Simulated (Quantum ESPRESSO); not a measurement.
# ZnGa₂S₄: crystal structure

ZnGa₂S₄, tetragonal, space group I4̄ (No. 82), with a = 5.263 Å and c = 10.323 Å. This is the relaxed structure, by PBEsol in Quantum ESPRESSO.

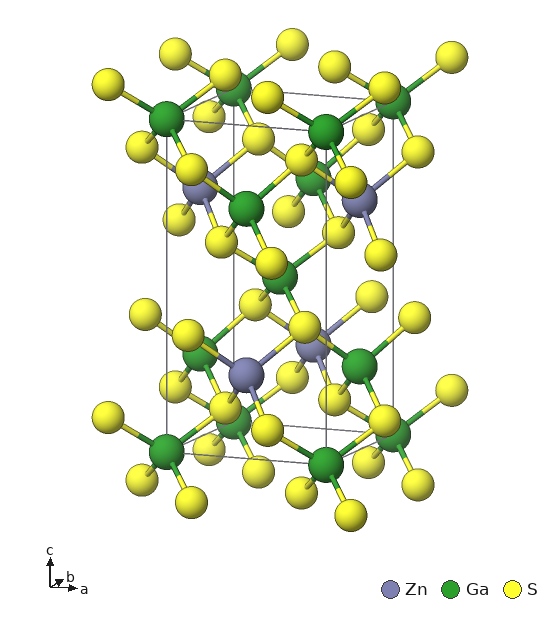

Thin lines mark the conventional cell. Atoms beyond the cell are drawn where they complete the neighbours of those inside.

Each Zn has four S neighbours, 2.33 Å away, at the corners of a tetrahedron. Each Ga has four S neighbours, 2.29 Å away, at the corners of a tetrahedron. No two ZnS₄ tetrahedra have an atom in common. The GaS₄ tetrahedra share corners with one another. Each S is bound to two Ga and one Zn. The bonds link all atoms into one three-dimensional net.

With 2 formula units in a cell of 285.9 Å³ the density is 3.87 g/cm³. The structure is taken as given: this run doesn't tell whether it is the form that the compound takes at room conditions.

Cost of the run (Quantum ESPRESSO's pw.x, cell relaxation, PBEsol, ZnGa2S4, 7 atoms, k-mesh 6×6×6, cutoff 1142.9 eV): 8.8 min of wall time on 8 MPI ranks of Arm Neoverse V2, shared host.

[This study's Quantum ESPRESSO runs used version 7.5.]
